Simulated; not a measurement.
## Run report: BiRh, single-point calculation

The run: single-point calculation of BiRh (P6₃/mmc, 4 atoms in the cell). Method and program: DFT r2SCAN, scalar-relativistic, plane waves, PAW, no spin polarisation.

The structure derives from an entry of the Crystallography Open Database. It belongs to a series of runs on one base structure; here: states of the whole zone by energy, transport at constant relaxation time.

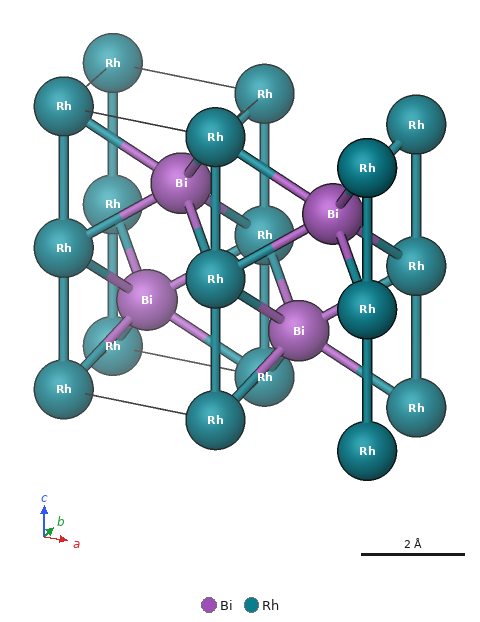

Figure 1. The input geometry (ball-and-stick view of the cell of the calculation, repeated 2 × 1 × 1, seen slightly off an axis). An atom can appear more than once, as a periodic image.

## Input file
```yaml
crystal:
  lattice:
    - [4.0940003015, -1.0e-10, 0.0]
    - [-2.0470001507, 3.5455082643, 0.0]
    - [0.0, 0.0, 5.662999221]
  atoms:
    - { symbol: Bi, position: [0.3333333333, 0.6666666667, 0.25] }
    - { symbol: Bi, position: [0.6666666667, 0.3333333333, 0.75] }
    - { symbol: Rh, position: [0.0, 0.0, 0.0] }
    - { symbol: Rh, position: [0.0, 0.0, 0.5] }
basis:
  ecutwfc: 500
  ecutrho_ratio: 4
kpoints:
  mp_grid: { grid: [10, 10, 6] }
hamiltonian:
  xc: r2scan
scf:
  occupations: { method: gaussian, width: 0.05 }
output:
  forces: true
  stress: true
  eigenvalues: true
  states_by_energy: { minimum_broadening: 0.05 }
```

Run on 4 threads of Arm Neoverse V1, 24 GiB of memory available, shared host.

Launched with:
```bash
dft run input.yaml --threads 4 --pin off --max-ram 9216MiB --backend cpu --events-out ev --progress --plain --runs-dir out
```

## What the program printed
```
Engine: dft, aarch64-unknown-linux-gnu
Pseudopotentials: kind: paw
Pseudopotential: Bi, paw, valence charge 15, recommended cutoff 500 eV (meta_gga), Bi.paw
Pseudopotential: Rh, paw, valence charge 17, recommended cutoff 500 eV (meta_gga), Rh.paw
Functional definition: r2SCAN
  parameter k0 = 0.174
  parameter k1 = 0.065
  parameter a1 = 4.9479
  exchange = r2scan_x(k0 = k0, k1 = k1, a1 = a1)
  correlation = r2scan_c
Crystal: 4 atoms, lattice volume = 82.200 Å³
Basis set: ecut = 500 eV, 2091 PW (Γ), exchange–correlation on 120×120×180 points (64 copies of the dense FFT grid, shifted against one another)
Bands: 39, of which v1, the nominal top of the filled ones, is band 32 counted from 1 (31 counted from 0)
Symmetry: 24 space group operations
Space group: P63/mmc (ITA 194), of the structure as read, at distance tolerance 4.3e-5 Å
k-points: 56 of 600
Non-local potential: Bi, projectors of the file, l = 0: 2, l = 1: 2, l = 2: 2, l = 3: 2
Non-local potential: Rh, projectors of the file, l = 0: 3, l = 1: 2, l = 2: 2, l = 3: 1
PAW form: soft (Blöchl's): semilocal exchange-correlation on the pseudo side does not see the compensation charge
PAW frozen core: Bi, regenerated for the run's functional (the file was generated under x = pbe(κ = 0.804, μ = 0.2195149727645171), c = pbe(β = 0.06672455060314922))
PAW frozen core: Rh, regenerated for the run's functional (the file was generated under x = pbe(κ = 0.804, μ = 0.2195149727645171), c = pbe(β = 0.06672455060314922))
PAW one-centre angular grid: Bi, 590 points (default); XC on 160 Gauss nodes
PAW one-centre angular grid: Rh, 590 points (default); XC on 160 Gauss nodes
Initial density: superposition of atomic densities (neutral atoms: chi_scale 0, normalization atom), corrected by the library's trained network
Initial wavefunctions: pseudopotential atomic-orbital guess
Functional: x = r2scan, c = r2scan; τ floored in thin density (d = 2e-4 eV/Å³)
SCF iter   1: F=—  HF=-37653.364662 eV  |F-HF|=—  |Δ(HF+E_count)|=         —  Δρ=8.19e-3  dr2=4.98e-2  dr2_τ=3.34e-2  ethr=1.77e-3  ⟨swp⟩=6.5  Hψ=8793  notcnv=0  defer=4
preconditioner: auto → Kerker (q_TF=auto, 2.617 Å⁻¹)  [metal: Δε(μ)=0.028 eV  Ē_g=16.518 eV  σ=0.050 eV  W_gap=0.29  n_scr=22 (ndim 8)  ℏωp=28.4 eV  f_vac=0.006  D(μ)=1.65/eV (n_scr^D=8)]
SCF iter   2: F=—  HF=-37653.403195 eV  |F-HF|=—  |Δ(HF+E_count)|=   3.85e-2  Δρ=4.67e-3  dr2=8.23e-3  dr2_τ=1.56e-3  ethr=7.77e-5  ⟨swp⟩=2.0  Hψ=3631  notcnv=0  defer=102
preconditioner: auto → Resta (q_TF=auto, 2.617 Å⁻¹)  ε∞=4.0  [insulator: Δε(μ)=0.061 eV  Ē_g=16.508 eV  σ=0.050 eV  W_gap=0.51  n_scr=22 (ndim 8)  ℏωp=28.4 eV  f_vac=0.006  D(μ)=1.90/eV (n_scr^D=8)  ε∞_Penn≈4.0]
SCF iter   3: F=—  HF=-37653.403555 eV  |F-HF|=—  |Δ(HF+E_count)|=   3.60e-4  Δρ=1.30e-3  dr2=1.52e-3  dr2_τ=9.49e-5  ethr=1.29e-5  ⟨swp⟩=2.9  Hψ=3728  notcnv=0  defer=102
SCF iter   4: F=—  HF=-37653.403486 eV  |F-HF|=—  |Δ(HF+E_count)|=   6.94e-5  Δρ=4.31e-4  dr2=1.38e-4  dr2_τ=9.11e-6  ethr=2.37e-6  ⟨swp⟩=2.0  Hψ=2719  notcnv=0  defer=102
SCF iter   5: F=—  HF=-37653.403501 eV  |F-HF|=—  |Δ(HF+E_count)|=   1.54e-5  Δρ=1.35e-4  dr2=2.32e-5  dr2_τ=1.20e-6  ethr=2.15e-7  ⟨swp⟩=2.0  Hψ=2789  notcnv=0  defer=102
SCF iter   6: F=—  HF=-37653.403498 eV  |F-HF|=—  |Δ(HF+E_count)|=   3.30e-6  Δρ=3.10e-5  dr2=1.27e-6  dr2_τ=2.40e-8  ethr=3.63e-8  ⟨swp⟩=2.3  Hψ=2811  notcnv=0  defer=102
SCF iter   7: F=-37653.403498 eV  HF=-37653.403498 eV  |F-HF|=1.40e-8  |Δ(HF+E_count)|=   2.34e-8  Δρ=7.37e-6  dr2=5.46e-8  dr2_τ=1.24e-9  ethr=1.56e-10  ⟨swp⟩=9.1  Hψ=11217  notcnv=0
SCF 1 converged in 7 iterations: F = -37653.403498 eV  dr2 = 5.46e-8
  greatest PAW one-centre occupation: 1.001 electrons in one spin orbital (limit 2), on the Rh atom at site 3 (counted from 0), in its partial waves of l = 1
NSCF: frozen V_eff on 8 k-points
SCF converged after 7 iterations
Free energy (F): -37653.403498 eV
Harris-Foulkes:  -37653.403498 eV  (|F-HF|=1.40e-8)
Internal energy: -37653.401023 eV  (E = F + TS)
E sigma→0 (E₀):  -37653.402260 eV
Entropy (-TS):   -0.002475 eV (-0.619 meV/atom)
Fermi energy:    16.351185 eV
--- Per-component energies (eV) ---
  E_band       = -434.639674
  E_kinetic    = 1760.425488
  E_local      = -6758.373396  (includes V_loc(G=0)·N_el)
  E_nonlocal   = 1843.048614
  E_hartree    = 2375.773924
  E_xc         = -714.307145
  E_vxc        = -940.263790  (∫ρ·V_xc dr)
  E_paw        = -28595.557152  (= ΣΔE_a)
  E_vpaw       = -1155.111839  (= ΣTr[D̂ρ^β])
  E_aug_tail   = 0.000760  (compensation charges beyond the density's cutoff)
  E_vtau       = 64.104297  (kinetic-family band-sum trace: ∫τ·v_τ [+ j·A + Jᵃ·Aᵃ] dr)
  E_ewald      = -7565.423291
  E_core_change = 1.011176  (= ΣΔE_core)
  E_smearing   = -0.002475  (= −TS)
  E_closure    = -0.000000  (closes the sum)
  Σ components = -37653.403498   (vs F -37653.403498, Δ=0.00e0)
--- Forces (eV/Å), atoms counted from 1 ---
  atom   1  Bi    -0.00000000     0.00000000     0.00000000
  atom   2  Bi     0.00000000    -0.00000000    -0.00000000
  atom   3  Rh    -0.00000000    -0.00000000     0.00000000
  atom   4  Rh    -0.00000000    -0.00000000     0.00000000
  max |Σ_I F_I| component: 1.85e-17 eV/Å
--- Stress (GPa, compression-positive) ---
        3.106298      -0.000000       0.000000
       -0.000000       3.106298      -0.000000
        0.000000      -0.000000       2.642534
  P = ⅓ Tr σ = 2.9517 GPa (29.517 kbar)
--- Band table (eV; the first three rows and the last of 56) ---
  k-point 0: bands = ["-63.9851", "-63.9630", "-31.3266", "-31.1225", "-31.1225", "-31.0957", "-31.0957", "-31.0696", "-7.4267", "-7.4267", "-7.3626", "-7.3548", "-7.3548", "-7.3527", "-7.3337", "-7.3337", "-7.3141", "-7.3141", "2.6577", "5.7171", "10.2543", "11.6946", "11.6946", "12.3975", "13.4151", "13.4151", "14.1757", "14.1757", "15.2091", "15.2091", "17.6795", "17.6795", "17.7102", "19.7851", "20.1133", "21.0624", "21.0624", "21.9917", "23.5110"]
  k-point 1: bands = ["-63.9836", "-63.9645", "-31.3096", "-31.1207", "-31.1207", "-31.0975", "-31.0975", "-31.0871", "-7.4205", "-7.4205", "-7.3617", "-7.3566", "-7.3566", "-7.3531", "-7.3338", "-7.3338", "-7.3186", "-7.3186", "2.7881", "5.3376", "10.7847", "11.8152", "11.8152", "12.5384", "13.4975", "13.4975", "13.9467", "13.9467", "14.9488", "14.9488", "17.2350", "18.1147", "18.1147", "18.7174", "20.5414", "20.9397", "20.9397", "22.8749", "23.5982"]
  k-point 2: bands = ["-63.9796", "-63.9685", "-31.2630", "-31.1346", "-31.1158", "-31.1158", "-31.1024", "-31.1024", "-7.4040", "-7.4040", "-7.3646", "-7.3646", "-7.3594", "-7.3545", "-7.3338", "-7.3338", "-7.3275", "-7.3275", "3.1717", "4.5585", "11.9286", "12.1664", "12.1664", "12.8568", "13.3681", "13.3681", "13.7325", "13.7325", "14.5067", "14.5067", "16.4134", "17.1312", "18.9937", "18.9937", "20.5502", "20.5502", "21.4360", "23.6415", "23.8550"]
  k-point 55: bands = ["-63.9739", "-63.9739", "-31.1984", "-31.1984", "-31.1134", "-31.1134", "-31.1115", "-31.1115", "-7.3998", "-7.3998", "-7.3762", "-7.3762", "-7.3292", "-7.3292", "-7.3214", "-7.3214", "-7.3091", "-7.3091", "4.8861", "4.8861", "11.1331", "11.1331", "12.2205", "12.2205", "12.9870", "12.9870", "14.0950", "14.0950", "14.3087", "14.3087", "15.2225", "15.2225", "15.7870", "15.7870", "21.2922", "21.2922", "23.4974", "23.4974", "24.8768"]
```

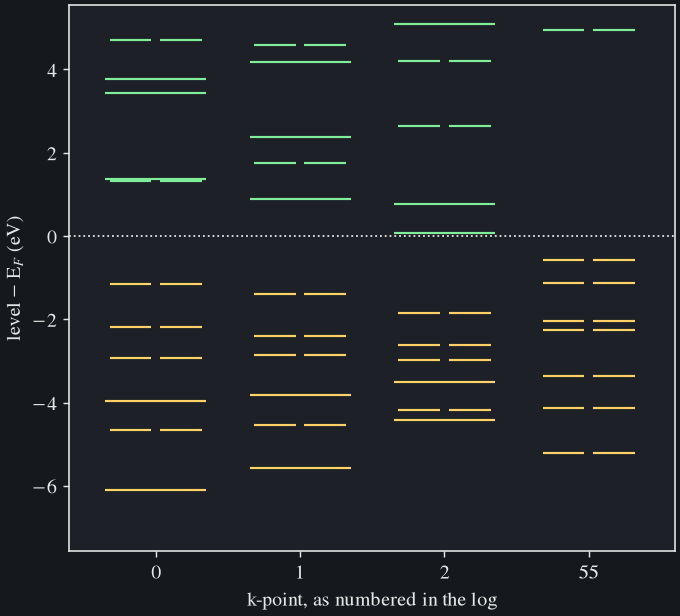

Figure 2. Kohn–Sham levels near the Fermi level (dotted) at the few k-points that the log prints; levels within 0.02 eV of each other stand side by side. The system is metallic on the full mesh.

## Results in brief

| quantity | value |
| --- | --- |
| outcome | converged |
| space group (tolerance 0.01 Å) | P6₃/mmc (194) |
| electrons treated | 64 |
| free energy | −37653.4035 eV |
| Fermi energy | 16.351 eV |
| gap on the k-point mesh | none (metallic) |
| pressure | 2.95 GPa |
| largest force (length of the vector) | under 0.001 eV/Å |
| wall time | 11 min (CPU time 41 min) |
| peak memory | 1.5 GiB |

## Notes

Spin–orbit coupling is left out, which matters for Bi.
